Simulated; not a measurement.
# Cr2CuSe4: which magnetic order is lowest

A self-consistent run ends on one state, which hangs on the start. Several orders of Cr2CuSe4 are therefore started and their energies compared.

Method: PBEsol with U = 3.5 eV on Cr d and U = 6 eV on Cu d; plane-wave spin-polarised DFT, collinear, default PAW files, self-consistent single point.

**1. Set-up**

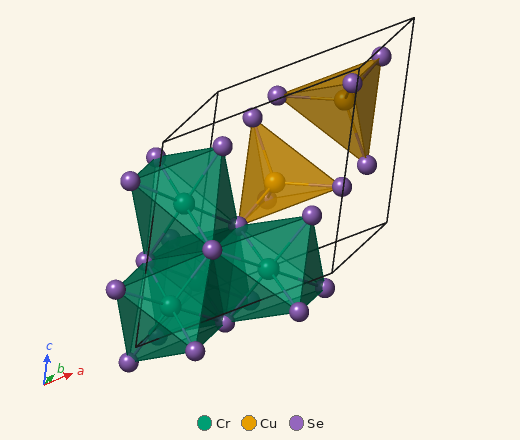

The starting structure, seen slightly off an axis (chromium teal, copper orange, selenium purple). Some periodic images of atoms are drawn too.

Structure file:

```cif
data_structure
_symmetry_space_group_name_H-M 'Fd-3m:1'
_symmetry_Int_Tables_number 227
_cell_length_a 10.3370
_cell_length_b 10.3370
_cell_length_c 10.3370
_cell_angle_alpha 90.000
_cell_angle_beta 90.000
_cell_angle_gamma 90.000
_cell_volume 1104.55
loop_
_atom_site_label
_atom_site_type_symbol
_atom_site_symmetry_multiplicity
_atom_site_Wyckoff_symbol
_atom_site_fract_x
_atom_site_fract_y
_atom_site_fract_z
_atom_site_occupancy
Cr1 Cr 16 d 0.12500 0.62500 0.12500 1
Cu1 Cu 8 a 0.25000 0.25000 0.25000 1
Se1 Se 32 e 0.38239 0.38239 0.38239 1
```

**2. Order 1, typed as ferro ++++++**

The first start has every moment pointing the same way.

input.yaml reads:

```yaml
crystal:
  lattice:
    - [0.0, 5.1685, 5.1685]
    - [5.1685, 0.0, 5.1685]
    - [5.1685, 5.1685, 0.0]
  atoms:
    - { symbol: Cr, position: [0.125, 0.125, 0.125], spin: 3.0 }
    - { symbol: Cr, position: [0.625, 0.125, 0.125], spin: 3.0 }
    - { symbol: Cr, position: [0.125, 0.125, 0.625], spin: 3.0 }
    - { symbol: Cr, position: [0.125, 0.625, 0.125], spin: 3.0 }
    - { symbol: Cu, position: [0.75, 0.75, 0.75], spin: 1.0 }
    - { symbol: Cu, position: [0.5, 0.5, 0.5], spin: 1.0 }
    - { symbol: Se, position: [0.88239, 0.88239, 0.88239] }
    - { symbol: Se, position: [0.89717, 0.36761, 0.36761] }
    - { symbol: Se, position: [0.88239, 0.88239, 0.35283] }
    - { symbol: Se, position: [0.36761, 0.89717, 0.36761] }
    - { symbol: Se, position: [0.35283, 0.88239, 0.88239] }
    - { symbol: Se, position: [0.36761, 0.36761, 0.36761] }
    - { symbol: Se, position: [0.88239, 0.35283, 0.88239] }
    - { symbol: Se, position: [0.36761, 0.36761, 0.89717] }
magnetization:
  spin_polarized: true
kpoints:
  mp_grid: { grid: [4, 4, 4] }
hamiltonian:
  xc: pbesol
  hubbard:
    sites:
      - { species: Cr, l: d, u_eff: 3.5 }
      - { species: Cu, l: d, u_eff: 6.0 }
    projectors: ortho-atomic
scf:
  occupations: { method: fermi_dirac, width: 0.1 }
checkpoint:
  write: ground.run
  compress: false
  write_wavefunctions: false
  write_every: 100000
```

Launch:

```
$ dft run input.yaml --threads 4 --pin off --max-ram 15360MiB --backend cpu --events-out ev --progress --plain --runs-dir out
```

Numbers of over 12 decimals in the logs are rounded to 6 here.

What it wrote:

```text
Engine: dft, aarch64-unknown-linux-gnu
Pseudopotentials: kind: paw
Pseudopotential: Cr, paw, valence charge 14, recommended cutoff 420 eV (normal), Cr.paw
Pseudopotential: Cu, paw, valence charge 19, recommended cutoff 420 eV (normal), Cu.paw
Pseudopotential: Se, paw, valence charge 16, recommended cutoff 420 eV (normal), Se.paw
Functional definition: PBEsol
  exchange = pbesol_x
  correlation = pbesol_c
Crystal: 14 atoms, lattice volume = 276.136 Å³
Basis set: ecut = 420 eV, 5329 PW (Γ)
Bands: 142, of which v1, the nominal top of the filled ones, is band 111 counted from 1 (110 counted from 0)
Symmetry: 48 space group operations
Space group: Fd-3m (ITA 227), of the structure as read, at distance tolerance 6.5e-5 Å
Magnetic group: BNS 227.128 (UNI 1630), of the structure as read, at distance tolerance 6.5e-5 Å
k-points: 8 of 64
Non-local potential: Cr, projectors of the file, l = 0: 3, l = 1: 2, l = 2: 3, l = 3: 1
Non-local potential: Cu, projectors of the file, l = 0: 3, l = 1: 2, l = 2: 3, l = 3: 1
Non-local potential: Se, projectors of the file, l = 0: 2, l = 1: 2, l = 2: 3, l = 3: 1
PAW form: soft (Blöchl's): semilocal exchange-correlation on the pseudo side does not see the compensation charge
PAW frozen core: Cr, regenerated for the run's functional, and the local potential with it (the file was generated under x = pbe(κ = 0.804, μ = 0.219515), c = pbe(β = 0.066725))
PAW frozen core: Cu, regenerated for the run's functional, and the local potential with it (the file was generated under x = pbe(κ = 0.804, μ = 0.219515), c = pbe(β = 0.066725))
PAW frozen core: Se, regenerated for the run's functional, and the local potential with it (the file was generated under x = pbe(κ = 0.804, μ = 0.219515), c = pbe(β = 0.066725))
PAW one-centre angular grid: Cr, 590 points (default); XC on 64 Gauss nodes
PAW one-centre angular grid: Cu, 590 points (default); XC on 64 Gauss nodes
PAW one-centre angular grid: Se, 590 points (default); XC on 64 Gauss nodes
Initial density: superposition of atomic densities (chi_scale 0.1, normalization cell, long waves kept (reshape's long-wave potential 0.09 eV rms))
Starting moments: Σ|m| = 14 μB on 6 of 14 sites
Initial wavefunctions: pseudopotential atomic-orbital guess
Functional: x = pbesol(κ = 0.804, μ = 0.123457), c = pbesol(β = 0.046)
SCF iter   1: F=—  HF=-69972.581852 eV  |F-HF|=—  |Δ(HF+E_count)|=         —  Δρ=1.73e-1 (↑1.24e-1 ↓1.73e-1)  dr2=2.58e2  dr2_m=3.37e0  M=18.378 μB ∫|m|=19.110 μB  β_m=1.00  ethr=3.10e-3  ⟨swp⟩=5.2  Hψ=7698  notcnv=0  defer=16
preconditioner: auto → Kerker (q_TF=auto, 2.631 Å⁻¹)  [metal: Δε(μ)=0.003 eV  Ē_g=9.072 eV  σ=0.100 eV  W_gap=0.01  n_scr=64 (ndim 8)  ℏωp=21.7 eV  f_vac=0.031  D(μ)=18.92/eV (n_scr^D=180)]
spin=Collinear: Kerker preconditioning applied to the charge; magnetization (m = ρ↑ − ρ↓) channel mixes plain (no charge-response kernel on spin).
SCF iter   2: F=—  HF=-69971.327248 eV  |F-HF|=—  |Δ(HF+E_count)|=    1.25e0  Δρ=1.31e-1 (↑5.33e-2 ↓1.31e-1)  dr2=2.84e1  dr2_m=1.33e1  M=10.854 μB ∫|m|=15.831 μB  β_m=0.30  ethr=3.10e-3  ⟨swp⟩=3.9  Hψ=5669  notcnv=0  defer=209
SCF iter   3: F=—  HF=-69963.328344 eV  |F-HF|=—  |Δ(HF+E_count)|=    8.00e0  Δρ=6.65e-2 (↑3.74e-2 ↓6.65e-2)  dr2=4.79e0  dr2_m=5.87e0  M=11.383 μB ∫|m|=16.317 μB  β_m=0.30  ethr=3.10e-3  ⟨swp⟩=3.0  Hψ=5276  notcnv=0  defer=261
SCF iter   4: F=—  HF=-69964.286121 eV  |F-HF|=—  |Δ(HF+E_count)|=   9.58e-1  Δρ=5.34e-2 (↑5.34e-2 ↓1.50e-2)  dr2=6.31e0  dr2_m=2.72e0  M=11.842 μB ∫|m|=16.649 μB  β_m=0.30  ethr=2.16e-3  ⟨swp⟩=2.6  Hψ=4761  notcnv=0  defer=256
SCF iter   5: F=—  HF=-69963.901533 eV  |F-HF|=—  |Δ(HF+E_count)|=   3.85e-1  Δρ=3.62e-2 (↑1.61e-2 ↓3.62e-2)  dr2=9.27e-1  dr2_m=1.70e0  M=11.240 μB ∫|m|=16.655 μB  β_m=0.30  ethr=2.16e-3  ⟨swp⟩=2.9  Hψ=4396  notcnv=0  defer=262
SCF iter   6: F=—  HF=-69964.146390 eV  |F-HF|=—  |Δ(HF+E_count)|=   2.45e-1  Δρ=2.61e-2 (↑1.23e-2 ↓2.61e-2)  dr2=5.22e-1  dr2_m=9.09e-1  M=11.164 μB ∫|m|=16.631 μB  β_m=0.30  ethr=4.18e-4  ⟨swp⟩=2.2  Hψ=2851  notcnv=0  defer=252
SCF iter   7: F=—  HF=-69964.221345 eV  |F-HF|=—  |Δ(HF+E_count)|=   7.50e-2  Δρ=1.54e-2 (↑1.27e-2 ↓1.54e-2)  dr2=7.33e-2  dr2_m=4.93e-1  M=11.158 μB ∫|m|=16.674 μB  β_m=0.30  ethr=2.35e-4  ⟨swp⟩=2.1  Hψ=2779  notcnv=0  defer=252
Mixer restart at iter 7: flushing history
spin-set hold released at iteration 7 (site moments contracting): the magnetisation degrees of freedom join the quasi-Newton model from the next iteration; the mixer history was flushed
SCF iter   8: F=—  HF=-69964.304859 eV  |F-HF|=—  |Δ(HF+E_count)|=   8.35e-2  Δρ=1.10e-2 (↑9.67e-3 ↓1.10e-2)  dr2=4.48e-2  dr2_m=2.66e-1  M=11.127 μB ∫|m|=16.678 μB  β_m=0.65  ethr=3.30e-5  ⟨swp⟩=1.4  Hψ=2608  notcnv=0  defer=249
SCF iter   9: F=—  HF=-69964.412595 eV  |F-HF|=—  |Δ(HF+E_count)|=   1.08e-1  Δρ=9.44e-4 (↑9.44e-4 ↓8.26e-4)  dr2=1.08e-2  dr2_m=2.85e-4  M=11.055 μB ∫|m|=16.664 μB  β_m=0.82  ethr=2.02e-5  ⟨swp⟩=2.4  Hψ=3510  notcnv=0  defer=249
SCF iter  10: F=—  HF=-69964.414578 eV  |F-HF|=—  |Δ(HF+E_count)|=   1.98e-3  Δρ=1.27e-3 (↑1.27e-3 ↓3.79e-4)  dr2=6.79e-3  dr2_m=9.19e-4  M=11.045 μB ∫|m|=16.596 μB  β_m=0.90  ethr=4.88e-6  ⟨swp⟩=2.1  Hψ=3275  notcnv=0  defer=249
SCF iter  11: F=—  HF=-69964.414740 eV  |F-HF|=—  |Δ(HF+E_count)|=   1.62e-4  Δρ=3.70e-4 (↑3.70e-4 ↓2.62e-4)  dr2=2.08e-3  dr2_m=2.62e-5  M=11.058 μB ∫|m|=16.573 μB  β_m=0.95  ethr=3.06e-6  ⟨swp⟩=2.0  Hψ=2997  notcnv=0  defer=249
SCF iter  12: F=—  HF=-69964.414839 eV  |F-HF|=—  |Δ(HF+E_count)|=   9.90e-5  Δρ=1.92e-4 (↑1.92e-4 ↓1.44e-4)  dr2=5.25e-4  dr2_m=7.94e-6  M=11.057 μB ∫|m|=16.555 μB  β_m=0.97  ethr=9.35e-7  ⟨swp⟩=1.6  Hψ=2080  notcnv=0  defer=249
SCF iter  13: F=—  HF=-69964.415167 eV  |F-HF|=—  |Δ(HF+E_count)|=   3.28e-4  Δρ=4.74e-4 (↑4.74e-4 ↓3.77e-4)  dr2=1.26e-3  dr2_m=7.11e-6  M=11.059 μB ∫|m|=16.543 μB  β_m=0.65  ethr=2.37e-7  ⟨swp⟩=2.1  Hψ=3799  notcnv=0  defer=249  recentre
SCF iter  14: F=—  HF=-69964.414888 eV  |F-HF|=—  |Δ(HF+E_count)|=   2.79e-4  Δρ=3.84e-5 (↑3.84e-5 ↓3.47e-5)  dr2=1.86e-5  dr2_m=9.50e-7  M=11.059 μB ∫|m|=16.537 μB  β_m=0.70  ethr=2.37e-7  ⟨swp⟩=2.1  Hψ=3794  notcnv=0  defer=249
SCF iter  15: F=—  HF=-69964.414899 eV  |F-HF|=—  |Δ(HF+E_count)|=   1.07e-5  Δρ=4.28e-5 (↑4.28e-5 ↓2.13e-5)  dr2=9.09e-6  dr2_m=1.48e-6  M=11.059 μB ∫|m|=16.536 μB  β_m=0.82  ethr=8.37e-9  ⟨swp⟩=2.0  Hψ=3928  notcnv=0  defer=254
SCF iter  16: F=—  HF=-69964.414900 eV  |F-HF|=—  |Δ(HF+E_count)|=   1.16e-6  Δρ=2.29e-5 (↑2.29e-5 ↓6.77e-6)  dr2=2.09e-6  dr2_m=4.82e-7  M=11.059 μB ∫|m|=16.538 μB  β_m=0.84  ethr=4.10e-9  ⟨swp⟩=2.2  Hψ=2986  notcnv=0  defer=254
SCF iter  17: F=-69964.414900 eV  HF=-69964.414900 eV  |F-HF|=7.20e-9  |Δ(HF+E_count)|=   2.46e-7  Δρ=4.36e-6 (↑1.80e-6 ↓4.36e-6)  dr2=4.92e-8  dr2_m=1.83e-8  M=11.059 μB ∫|m|=16.539 μB  ethr=4.50e-11  ⟨swp⟩=2.1  Hψ=6165  notcnv=0
SCF 1 converged in 17 iterations: F = -69964.414900 eV  dr2 = 4.92e-8
  greatest PAW one-centre occupation: 1.000 electrons in one spin orbital (limit 2), on the Cu atom at site 5 (counted from 0), in its partial waves of l = 0
SCF converged after 17 iterations
Magnetization: 11.0586 μB (116.5293 up, 105.4707 down)
Absolute magnetization: 16.4114 μB (∫|ρ↑−ρ↓|, with the PAW one-centre terms)
Spin contamination: 1.6594 ħ² per cell (⟨S²⟩ above its minimum at these occupations)
Per-site moments (μB) at R_I (Å): [(3.067665, 1.035451), (3.067665, 1.035451), (3.067665, 1.035451), (3.067665, 1.035451), (-0.071272, 0.977765), (-0.071272, 0.977765), (-0.209097, 0.977765), (-0.209097, 0.977765), (-0.209097, 0.977765), (-0.209097, 0.977765), (-0.209097, 0.977765), (-0.209097, 0.977765), (-0.209097, 0.977765), (-0.209097, 0.977765)]
Free energy (F): -69964.414900 eV
Harris-Foulkes:  -69964.414900 eV  (|F-HF|=7.20e-9)
Internal energy: -69964.277709 eV  (E = F + TS)
E sigma→0 (E₀):  -69964.346304 eV
Entropy (-TS):   -0.137191 eV (-9.799 meV/atom)
Fermi energy:    9.806966 eV
--- Per-component energies (eV) ---
  E_band       = -4868.523874
  E_kinetic    = 2921.856536
  E_local      = -35916.858351  (includes V_loc(G=0)·N_el)
  E_nonlocal   = -3596.742279
  E_hartree    = 16840.345996
  E_xc         = -1553.771544
  E_vxc        = -1718.763159  (∫ρ·V_xc dr)
  E_hubbard    = 8.516810  (on-site DFT+U / exact-exchange correction)
  E_vhub       = -75.565597  (the Hubbard potential's part of the band-sum identity)
  E_paw        = -22896.222316  (= ΣΔE_a)
  E_vpaw       = -163.134327  (= ΣTr[D̂ρ^β])
  E_aug_tail   = -0.002711  (compensation charges beyond the density's cutoff)
  E_ewald      = -25780.519855
  E_core_change = 9.120006  (= ΣΔE_core)
  E_smearing   = -0.137191  (= −TS)
  E_closure    = -0.000000  (closes the sum)
  Σ components = -69964.414900   (vs F -69964.414900, Δ=0.00e0)
Occupation matrices written to <dir>
```

It took 20 s on 4 threads of Arm Neoverse V1, shared host; peak memory 1.4 GiB.

Site moment by atom:

| atom | site moment (μB) |
| --- | --- |
| Cr1 | 3.07 |
| Cr2 | 3.07 |
| Cr3 | 3.07 |
| Cr4 | 3.07 |
| Cu5 | -0.07 |
| Cu6 | -0.07 |
| Se7 | -0.21 |
| Se8 | -0.21 |
| Se9 | -0.21 |
| Se10 | -0.21 |
| Se11 | -0.21 |
| Se12 | -0.21 |
| Se13 | -0.21 |
| Se14 | -0.21 |

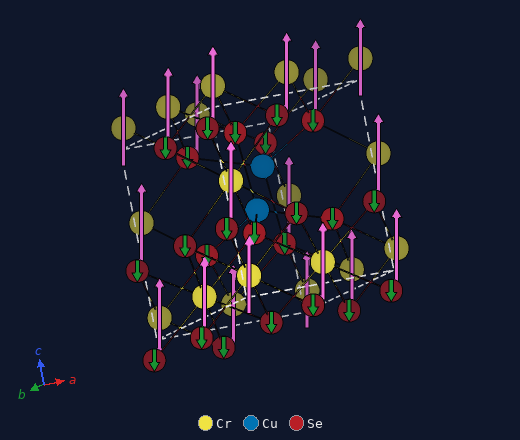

Site moment as arrows, the longest 3.07 μB. Up and down stand for the sign. Arrows give size and sign along the axis of quantisation, drawn up and down the page. Each arrow also spans its atom, so small moments look longer than they are. The two directions have two colours. Some periodic images of atoms are drawn too.

The run ends ferromagnetic, with moments up to 3.07 μB; some typed moments fell under 0.15 μB.

(Continued in part 2 of 2.)

[Logs and program files are shortened in this print: banners, set-up blocks, solver, clock and traceback lines can be left out without a mark of their own.]

[Logs are printed without paths, hosts, clocks, repeated set-up lines and the standing remarks that a program may print on its own settings, such as how far it seeks lower states.]

[Hosts, paths, dates, database ids (printed as entryN), source tags and the programs' standing remarks are cut or masked in the printed files.]

[Where a cell is said to come from a database of computed structures, the database is the Materials Project.]
